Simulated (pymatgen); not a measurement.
# X-ray and neutron powder patterns of BN

BN (space group Fmm2, No. 42), a = 2.503 Å, b = 6.991 Å and c = 4.332 Å (computed by DFT). Both patterns were computed from this one structure by kinematic theory, for Cu Kα radiation (1.5418 Å) and neutrons of 1.5402 Å (nuclear scattering alone). The axis d doesn’t depend on the wavelength, so lines of the same planes stand at the same place.

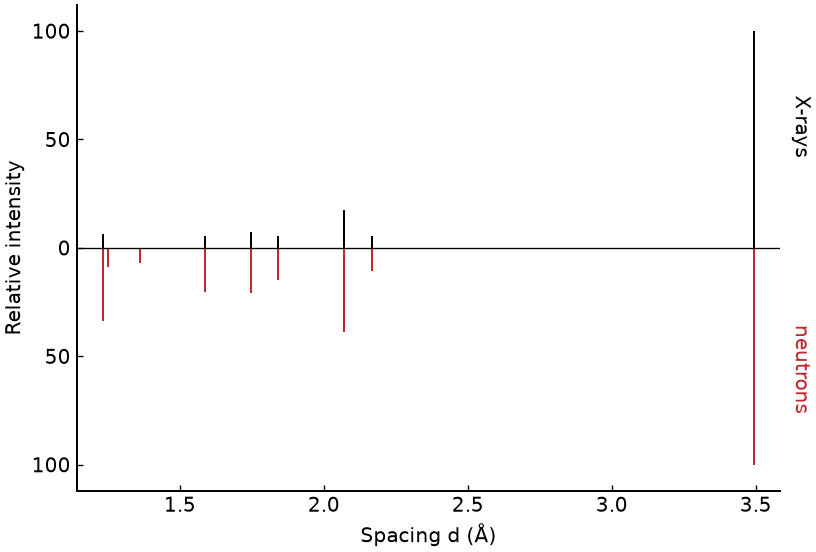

(020), at d = 3.495 Å, is the strongest line with both in the range shown. (113) goes from 6 % with X-rays to 34 % with neutrons. X-rays scatter from electrons, so N with 7 of them outweighs B with 5, and the atoms' scattering falls off towards small d. Neutrons scatter from nuclei, without such a fall-off, and with scattering lengths that have nothing to do with the number of electrons: 9.4 fm for N and 5.3 fm for B. The X-ray pattern was computed with B factors of 0.5 to 0.6 Å², the neutron pattern with B factors of 2.0 to 2.3 Å². Both patterns are scaled to their strongest line in the range shown; lines under about 2 % are missing. BN normally takes another structure (P6₃/mmc).

Run times and hardware (pymatgen, BN), all on 1 thread of Arm Neoverse V2, shared host:

| run | wall time |
| --- | --- |
| X-ray powder pattern | 1.6 s |
| neutron powder pattern | 1.3 s |
